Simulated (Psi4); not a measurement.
**SF2 (sulfur difluoride), step by step**

We compute a structure relaxation (B3LYP/def2-TZVP), then vibrational wavenumbers, then a single-point energy (MP2-F12/cc-pVDZ-F12), then the vertical excitations (TD-B3LYP/def2-TZVP) of SF2 (sulfur difluoride). 

Program for the calculation: Psi4 1.11.

**Measured values to compare with.**

From NIST CCCBDB, for the gas: dipole moment 1.05 D.

How close the calculation comes is told below.

## (1) The system as given

The species is SF2 (3 atoms), meant as a singlet with charge 0. SMILES: `FSF`. The shape is that of a PBE0-D4/def2-TZVP optimisation. The run starts from this shape.

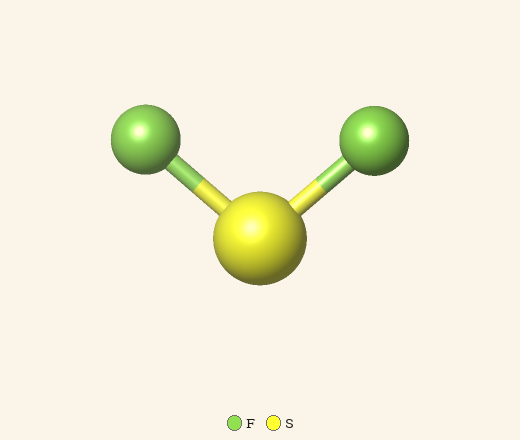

The structure, seen from a chosen angle (fluorine green, sulfur yellow).

## (2) A geometry optimisation at B3LYP/def2-TZVP (density fitting) (run 1)

run.py reads:

```python
import psi4

psi4.set_memory(1600000000)
psi4.set_num_threads(1)
psi4.core.set_output_file('psi4.out', False)

mol = psi4.geometry("""
F      0.440140     1.116450     0.365400
S     -0.601990     0.126530    -0.315250
F      0.161840    -1.242970    -0.050150
symmetry c1
""")

psi4.set_options({
    'geom_maxiter': 60,
})

energy_value = psi4.optimize('b3lyp/def2-TZVP', molecule=mol)
print(f'b3lyp/def2-TZVP energy: {energy_value:.10f} Eh')
print(mol.to_string(dtype='xyz', units='Angstrom'))
```

On the command line:

```bash
$ python run.py
```

psi4.out:

```text
gradient() will perform analytic gradient computation.

   => Loading Basis Set <=

    Name: DEF2-TZVP
    Role: ORBITAL
    Keyword: BASIS

         ---------------------------------------------------------
                                   SCF
                              RKS Reference
                        1 Threads,   1525 MiB Core
         ---------------------------------------------------------

  ==> Geometry <==

    Molecular point group: c1
    Full point group: Cs

    Geometry (in Angstrom), charge = 0, multiplicity = 1:

       Center              X                  Y                   Z               Mass
    ------------   -----------------  -----------------  -----------------  -----------------
         F            0.687493677557     1.098210592864    -0.000000000000    18.998403162730
         S           -0.553444899360     0.103558686858     0.000000000000    31.972071174400
         F            0.243888795058    -1.272487645446     0.000000000000    18.998403162730

  Running in c1 symmetry.

  Rotational constants: A =      0.90318  B =      0.30508  C =      0.22805 [cm^-1]
  Rotational constants: A =  27076.60465  B =   9146.00370  C =   6836.68951 [MHz]
  Nuclear repulsion =  113.601141047721853

  Charge       = 0
  Multiplicity = 1
  Electrons    = 34
  Nalpha       = 17
  Nbeta        = 17

  ==> Algorithm <==

  SCF Algorithm Type is DF.
  DIIS enabled.
  MOM disabled.
  Fractional occupation disabled.
  Guess Type is SAD.
  Energy threshold   = 1.00e-08
  Density threshold  = 1.00e-08
  Integral threshold = 1.00e-12

  ==> Primary Basis <==

  Basis Set: DEF2-TZVP
    Blend: DEF2-TZVP
    Number of shells: 35
    Number of basis functions: 99
    Number of Cartesian functions: 114
    Spherical Harmonics?: true
    Max angular momentum: 3

  ==> DFT Potential <==

   => LibXC <=

    Version 7.1.2

   => Composite Functional: B3LYP <=

    B3LYP Hyb-GGA Exchange-Correlation Functional

    Deriv               =              1
    GGA                 =           TRUE
    Meta                =          FALSE

    Exchange Hybrid     =           TRUE
    MP2 Hybrid          =          FALSE

   => Exchange Functionals <=

    0.0800   Slater exchange
    0.7200         Becke 88

   => Exact (HF) Exchange <=

    0.2000               HF

   => Correlation Functionals <=

    0.1900   Vosko, Wilk & Nusair (VWN5_RPA)
    0.8100   Lee, Yang & Parr

   => LibXC Density Thresholds  <==

    XC_HYB_GGA_XC_B3LYP:  1.00E-15

   => Molecular Quadrature <=

    Radial Scheme          =       TREUTLER
    Pruning Scheme         =           NONE
    Nuclear Scheme         =       TREUTLER

    Blocking Scheme        =         OCTREE
    BS radius alpha        =              1
    Pruning alpha          =              1
    Radial Points          =             75
    Spherical Points       =            302
    Total Points           =          65229
    Total Blocks           =            551
    Max Points             =            256
    Max Functions          =             97
    Weights Tolerance      =       1.00E-15

   => Loading Basis Set <=

    Name: (DEF2-TZVP AUX)
    Role: JKFIT
    Keyword: DF_BASIS_SCF

  ==> Integral Setup <==

  DFHelper Memory: AOs need 0.023 GiB; user supplied 0.971 GiB.
  SCF_SUBTYPE=INCORE selected. In-core MEM_DF algorithm will be used.
  Using in-core AOs.

  ==> MemDFJK: Density-Fitted J/K Matrices <==

    J tasked:                   Yes
    K tasked:                   Yes
    wK tasked:                   No
    Memory [MiB]:               994
    Algorithm:                 Core
    Schwarz Cutoff:           1E-12
    Mask sparsity (%):       1.6937
    Fitting Condition:        1E-10

   => Auxiliary Basis Set <=

  Basis Set: (DEF2-TZVP AUX)
    Blend: DEF2-UNIVERSAL-JKFIT
    Number of shells: 88
    Number of basis functions: 282
    Number of Cartesian functions: 341
    Spherical Harmonics?: true
    Max angular momentum: 4

  Cached 100.0% of DFT collocation blocks in 0.147 [GiB].

  Minimum eigenvalue in the overlap matrix is 4.8275536261E-03.
  Reciprocal condition number of the overlap matrix is 1.1412703559E-03.
    Using symmetric orthogonalization.

  ==> Pre-Iterations <==

  SCF Guess: Superposition of Atomic Densities via on-the-fly atomic UHF (no occupation information).

   -------------------------
    Irrep   Nso     Nmo
   -------------------------
     A         99      99
   -------------------------
    Total      99      99
   -------------------------

  ==> Iterations <==

                           Total Energy        Delta E     RMS |[F,P]|

   @DF-RKS iter SAD:  -597.75452590237580   -5.97755e+02   0.00000e+00
   @DF-RKS iter   1:  -597.89320849548130   -1.38683e-01   4.89399e-03 ADIIS/DIIS
   @DF-RKS iter   2:  -597.81221181708770    8.09967e-02   6.92295e-03 ADIIS/DIIS
   @DF-RKS iter   3:  -597.94293525637363   -1.30723e-01   1.18479e-03 ADIIS/DIIS
   @DF-RKS iter   4:  -597.94692236705589   -3.98711e-03   8.15061e-05 DIIS
   @DF-RKS iter   5:  -597.94694771493005   -2.53479e-05   1.98290e-05 DIIS
   @DF-RKS iter   6:  -597.94694919972153   -1.48479e-06   2.45815e-06 DIIS
   @DF-RKS iter   7:  -597.94694922455494   -2.48334e-08   7.67650e-07 DIIS
   @DF-RKS iter   8:  -597.94694922719827   -2.64333e-09   1.04413e-07 DIIS
   @DF-RKS iter   9:  -597.94694922722351   -2.52385e-11   6.56561e-08 DIIS
   @DF-RKS iter  10:  -597.94694922723829   -1.47793e-11   7.53753e-09 DIIS
  Energy and wave function converged.

  ==> Post-Iterations <==

   Electrons on quadrature grid:
      Ntotal   =   33.9999886453 ; deviation = -1.135e-05

    Orbital Energies [Eh]
    ---------------------

    Doubly Occupied:

[... 22 lines left out ...]
  @DF-RKS Final Energy:  -597.94694922723829
[... 4 lines left out ...]
    One-Electron Energy =               -1054.0717732166074256
[... 1 line left out ...]
    DFT Exchange-Correlation Energy =     -37.6226777047041026
[... 1 line left out ...]
    VV10 Nonlocal Energy =                  0.0000000000000000
[... 15 lines left out ...]
 Dipole X            :          0.4601077           -0.8932284           -0.4331207
[... 1 line left out ...]
 Dipole Z            :         -0.0000000            0.0000000           -0.0000000
[... 111 lines left out ...]
	                                 ==> Convergence Check <==
[... 6 lines left out ...]
	   Step    Total Energy     Delta E     Max Force     RMS Force      Max Disp      RMS Disp   ~
[... 76 lines left out ...]
    Weights Tolerance      =       1.00E-15
[... 41 lines left out ...]
   @DF-RKS iter   0:  -597.93789861900541   -5.97938e+02   3.81449e-04
[... 1 line left out ...]
   @DF-RKS iter   2:  -597.94715881330308   -1.09337e-06   7.28659e-05 DIIS
[... 1 line left out ...]
   @DF-RKS iter   4:  -597.94717874090941   -1.72467e-06   2.99726e-06 DIIS
[... 1 line left out ...]
   @DF-RKS iter   6:  -597.94717877041865   -4.20755e-10   6.74894e-08 DIIS
[... 1 line left out ...]
   @DF-RKS iter   8:  -597.94717877043036   -3.41061e-13   5.22127e-09 DIIS
[... 7 lines left out ...]
    Final Occupation by Irrep:
[... 9 lines left out ...]
    Nuclear Repulsion Energy =            112.8866608484997158
[... 1 line left out ...]
    Two-Electron Energy =                 379.4452950963698186
[... 1 line left out ...]
    Empirical Dispersion Energy =           0.0000000000000000
[... 1 line left out ...]
    Total Energy =                       -597.9471787704303551
[... 15 lines left out ...]
 Dipole Y            :         -0.0831015            0.1676100            0.0845085
[... 41 lines left out ...]
    Weights Tolerance      =       1.00E-15
[... 41 lines left out ...]
	Measures of convergence in internal coordinates in au.
[... 6 lines left out ...]
	  Convergence Criteria     1.00e-06 *    3.00e-04 *             o    1.20e-03 *             o
[... 79 lines left out ...]
   @DF-RKS iter   0:  -597.94192441705650   -5.97942e+02   2.06163e-04
[... 1 line left out ...]
   @DF-RKS iter   2:  -597.94720266661193    2.19019e-06   5.58741e-05 DIIS
[... 1 line left out ...]
   @DF-RKS iter   4:  -597.94721395472811   -6.58403e-07   1.73865e-06 DIIS
[... 1 line left out ...]
   @DF-RKS iter   6:  -597.94721396494356   -1.74850e-10   4.40449e-08 DIIS
[... 1 line left out ...]
  Energy and wave function converged.
[... 1 line left out ...]
  ==> Post-Iterations <==

   Electrons on quadrature grid:
      Ntotal   =   33.9999900085 ; deviation = -9.991e-06

    Orbital Energies [Eh]
    ---------------------

    Doubly Occupied:

       1A    -88.998768     2A    -24.731438     3A    -24.731432
       4A     -8.062010     5A     -6.029312     6A     -6.025094
       7A     -6.010594     8A     -1.269848     9A     -1.231307
      10A     -0.744905    11A     -0.573754    12A     -0.529792
      13A     -0.513314    14A     -0.468464    15A     -0.454890
      16A     -0.438978    17A     -0.258994

    Virtual:

      18A     -0.076130    19A     -0.039526    20A      0.238111
      21A      0.246006    22A      0.252094    23A      0.323580
      24A      0.341298    25A      0.342492    26A      0.365521
[... 23 lines of this table left out ...]
      96A      9.175973    97A     18.557860    98A     56.569589
      99A     56.614281

    Final Occupation by Irrep:
              A
    DOCC [    17 ]
    NA   [    17 ]
    NB   [    17 ]

  @DF-RKS Final Energy:  -597.94721396494788

   => Energetics <=

    Nuclear Repulsion Energy =            112.5249888147412776
    One-Electron Energy =               -1051.9535139848310337
    Two-Electron Energy =                 379.0925666423290181
    DFT Exchange-Correlation Energy =     -37.6112554371871610
    Empirical Dispersion Energy =           0.0000000000000000
    VV10 Nonlocal Energy =                  0.0000000000000000
    Total Energy =                       -597.9472139649479914

Computation Completed

Properties will be evaluated at   0.000000,   0.000000,   0.000000 [a0]

Properties computed using the SCF density matrix

 Multipole Moments:

 ------------------------------------------------------------------------------------
     Multipole            Electronic (a.u.)      Nuclear  (a.u.)        Total (a.u.)
 ------------------------------------------------------------------------------------

 L = 1.  Multiply by 2.5417464519 to convert [e a0] to [Debye]
 Dipole X            :          0.4344909           -0.9001081           -0.4656172
 Dipole Y            :         -0.0813026            0.1684273            0.0871247
 Dipole Z            :          0.0000000            0.0000000            0.0000000
 Magnitude           :                                                    0.4736983

 ------------------------------------------------------------------------------------

	total time  =          2 seconds =       0.03 minutes

         ------------------------------------------------------------
                                   SCF GRAD
         ------------------------------------------------------------

  ==> Geometry <==

    Molecular point group: c1
    Full point group: Cs

    Geometry (in Angstrom), charge = 0, multiplicity = 1:

       Center              X                  Y                   Z               Mass
    ------------   -----------------  -----------------  -----------------  -----------------
         F            0.693431475183     1.110106615462    -0.000000000000    18.998403162730
         S           -0.557707520093     0.104357685564     0.000000000000    31.972071174400
         F            0.245124485241    -1.285728288603     0.000000000000    18.998403162730

  Nuclear repulsion =  112.524988814741278

   => Molecular Quadrature <=

    Radial Scheme          =       TREUTLER
    Pruning Scheme         =           NONE
    Nuclear Scheme         =       TREUTLER

    Blocking Scheme        =         OCTREE
    BS radius alpha        =              1
    Pruning alpha          =              1
    Radial Points          =             75
    Spherical Points       =            302
    Total Points           =          65233
    Total Blocks           =            552
    Max Points             =            255
    Max Functions          =             97
    Weights Tolerance      =       1.00E-15

  -Total Gradient:
     Atom            X                  Y                   Z
    ------   -----------------  -----------------  -----------------
       1       -0.000107536217    -0.000102041216     0.000000000000
       2        0.000060797076    -0.000011523195     0.000000000000
       3       -0.000063462790     0.000134185940     0.000000000000

	total time  =          0 seconds =       0.00 minutes

    			-----------------------------------------

    			 OPTKING 3.0: for geometry optimizations

    			        with contributions from

    			-----------------------------------------

	                            ===> Fragment 1 <==

	 Z (Atomic Numbers)          Masses                          Geom
	       9.000000            18.998403          1.31039557  2.09779747 -0.00000000
	      16.000000            31.972071         -1.05391447  0.19720744  0.00000000
	       9.000000            18.998403          0.46321814 -2.42967434  0.00000000

	 - Coordinate -           - BOHR/RAD -       - ANG/DEG -
	 R(1,2)           =         3.033514           1.605266
	 R(2,3)           =         3.033513           1.605266
	 B(1,2,3)         =         1.724149          98.786435

	        --- Internal Coordinate Step in ANG or DEG, aJ/ANG or AJ/DEG ---
	-------------------------------------------------------------------------------
	           Coordinate      Previous         Force          Change          New
	           ----------      --------        ------          ------        ------
	               R(1,2)       1.60527        0.00102        0.00019       1.60546
	               R(2,3)       1.60527        0.00102        0.00019       1.60546
	             B(1,2,3)      98.78643        0.00001        0.02561      98.81205
	-------------------------------------------------------------------------------

	                                 ==> Convergence Check <==

	Measures of convergence in internal coordinates in au.

	Criteria marked as inactive (o), active & met (*), and active & unmet ( ).

	----------------------------------------------------------------------------------------------
	   Step    Total Energy     Delta E     Max Force     RMS Force      Max Disp      RMS Disp
	----------------------------------------------------------------------------------------------
	  Convergence Criteria     1.00e-06 *    3.00e-04 *             o    1.20e-03 *             o
	----------------------------------------------------------------------------------------------
	     3    -597.94721396   -3.52e-05      1.24e-04 *    1.23e-04 o    4.47e-04 *    3.91e-04 o  ~
	----------------------------------------------------------------------------------------------

Next Geometry in Ang
	Fragment 1 (Ang)

	    F   0.6934521972   1.1104870945  -0.0000000000
	    S  -0.5576100393   0.1043395225   0.0000000000
	    F   0.2450062824  -1.2860906046   0.0000000000

    Final optimized geometry and variables:
    Molecular point group: c1
    Full point group: Cs

    Geometry (in Angstrom), charge = 0, multiplicity = 1:

    F            0.693431475183     1.110106615462    -0.000000000000
    S           -0.557707520093     0.104357685564     0.000000000000
    F            0.245124485241    -1.285728288603     0.000000000000

[set-up sections that repeat, and orbital energies of the middle runs, are left out above]
```

On the terminal:

```text
Some dependencies such as QCElemental have not yet finished migration to pydantic v2. If issues are encountered please downgrade pydantic or upgrade QCElemental as appropriate
Optimizer: Optimization complete!
b3lyp/def2-TZVP energy: -597.9472139649 Eh
3
0 1 F2S
F                     0.693431475183     1.110106615462     0.000000000000
S                    -0.557707520093     0.104357685564     0.000000000000
F                     0.245124485241    -1.285728288603     0.000000000000
```

Run time: 10 s. Hardware: 1 thread of AMD EPYC 7B13 (Zen 3), shared host; peak memory 0.41 GiB.

The path in brief:

| step | energy from the first frame kept (eV) | largest force (eV/Å) |
| --- | --- | --- |
| 0 | 0.0000 | 0.6023 |
| 1 | -0.0062 | 0.2385 |
| 2 | -0.0072 | 0.0076 |

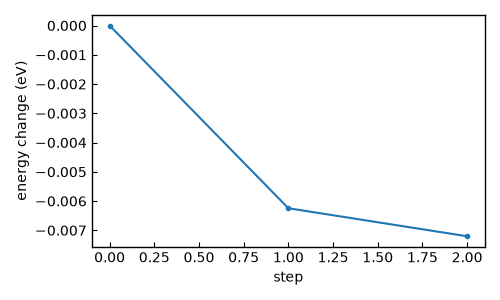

Energy along the run.

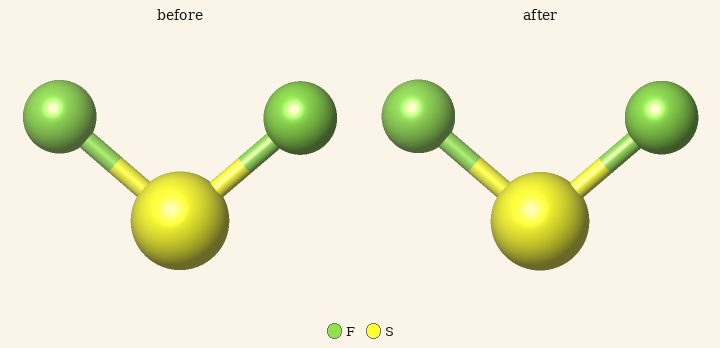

Before and after, at one scale.

After the run. Bond lengths: F1–S2 1.605 Å, S2–F3 1.605 Å. Angles: F1–S2–F3 98.8°.

## (3) The harmonic vibrations at B3LYP/def2-TZVP (density fitting) (run 2)

f2s.in reads:

```
memory 1600 MB

molecule molecule1 {
  0 1
  F      0.444793     1.128289     0.369267
  S     -0.605767     0.127325    -0.317228
  F      0.163543    -1.256148    -0.050689
  units angstrom
}

set basis def2-TZVP
set reference rks
set t 298.15
set rotational_symmetry_number 2

result = frequencies('b3lyp')
```

On the command line:

```bash
$ psi4 -n 1 f2s.in f2s.out
```

f2s.out (excerpt; [...] marks lines left out):

```text
[...]
  Running in cs symmetry.
[...]
  Nuclear repulsion =  112.524977731252591
[...]
  Multiplicity = 1
[...]
  Nalpha       = 17
  Nbeta        = 17
[...]
    Number of basis functions: 99
[...]
   @DF-RKS iter   1:  -597.89232799127649   -1.75309e-01   6.55725e-03 ADIIS/DIIS
[...]
  Running in c1 symmetry.
[...]
   @DF-RKS iter  11:  -597.94721396515945    0.00000e+00   2.12984e-09 DIIS
[...]
    Orbital Energies [Eh]
    ---------------------
    Doubly Occupied:
       1A    -88.998768     2A    -24.731438     3A    -24.731432
       4A     -8.062010     5A     -6.029312     6A     -6.025094
       7A     -6.010594     8A     -1.269848     9A     -1.231307
      10A     -0.744905    11A     -0.573754    12A     -0.529792
      13A     -0.513314    14A     -0.468463    15A     -0.454890
      16A     -0.438978    17A     -0.258994
[...]
  @DF-RKS Final Energy:  -597.94721396515945
   => Energetics <=
    Nuclear Repulsion Energy =            112.5249712265767243
    One-Electron Energy =               -1051.9534763552487675
    Two-Electron Energy =                 379.0925459218719311
    DFT Exchange-Correlation Energy =     -37.6112547583594861
    Empirical Dispersion Energy =           0.0000000000000000
    VV10 Nonlocal Energy =                  0.0000000000000000
    Total Energy =                       -597.9472139651594489
[...]
  -Total Gradient:
     Atom            X                  Y                   Z
    ------   -----------------  -----------------  -----------------
       1       -0.000107363701    -0.000101925556    -0.000000020040
       2        0.000060540167    -0.000011531511     0.000000031070
       3       -0.000063380033     0.000134079012    -0.000000067481
[...]
  ==> Harmonic Vibrational Analysis <==
[...]
  Freq [cm^-1]                 341.9967            797.5747            825.9692
[...]
  IR activ [km/mol]             3.9668             150.1187            77.3076
[...]
  Total E_0, Enthalpy at 0 [K]                                                         -597.94273613 [Eh]
[...]
  Total H, Enthalpy at  298.15 [K]                                                     -597.93843883 [Eh]
[...]
  Total G, Gibbs energy at  298.15 [K]                                                 -597.96775346 [Eh]
[...]
```

The script printed:

```text
Warning: used thermodynamics relations inappropriate for low-frequency modes: ['341.9967']
```

Run time: 36 s. Hardware: 1 thread of AMD EPYC 7B13 (Zen 3), shared host; peak memory 0.43 GiB.

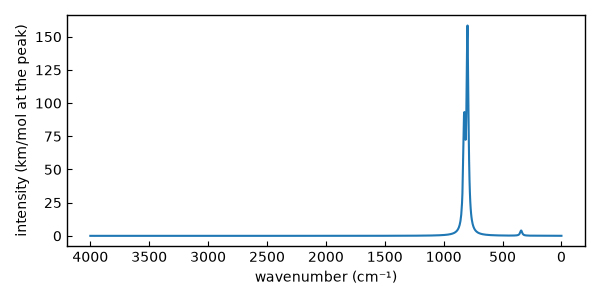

Harmonic infrared spectrum, unscaled, lines broadened by 10 cm⁻¹.

(Part 1 of 2 ends here.)
